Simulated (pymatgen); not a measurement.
# C₂HI: powder lines when the lattice is scaled

C₂HI in the orthorhombic space group Pba2, a = 12.653 Å, b = 16.173 Å and c = 4.324 Å. Kinematic patterns for Cu Kα₁ radiation (1.5406 Å), computed for this cell and for copies with all axes scaled by −2.0 % and +1.0 %.

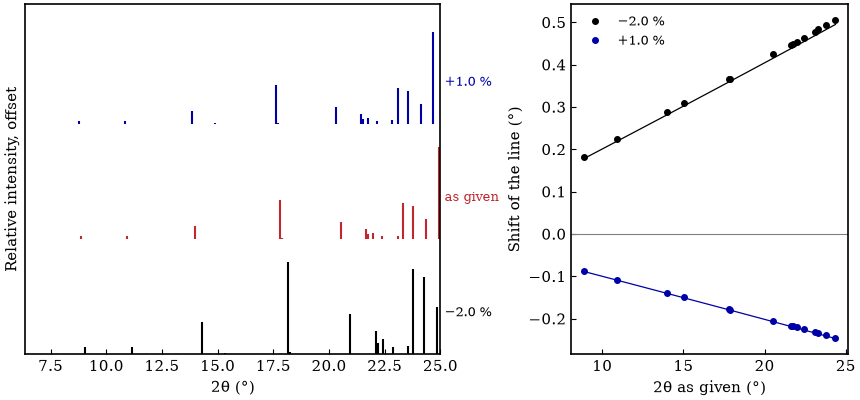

When every axis shrinks by 2.0 %, (110) at 8.87° moves by 0.18° and (121) at 24.36° by 0.50°. Differentiating Bragg's law gives Δ(2θ) = −2 tan θ · Δd/d (the curves on the right), so the same strain shifts lines at high angles most. That's why lattice constants are best taken from them.

Measured cost of the runs behind these results (pymatgen, X-ray powder pattern, HC2I): 2 runs, 1.3 s each, on 1 thread of Arm Neoverse V2, shared host.
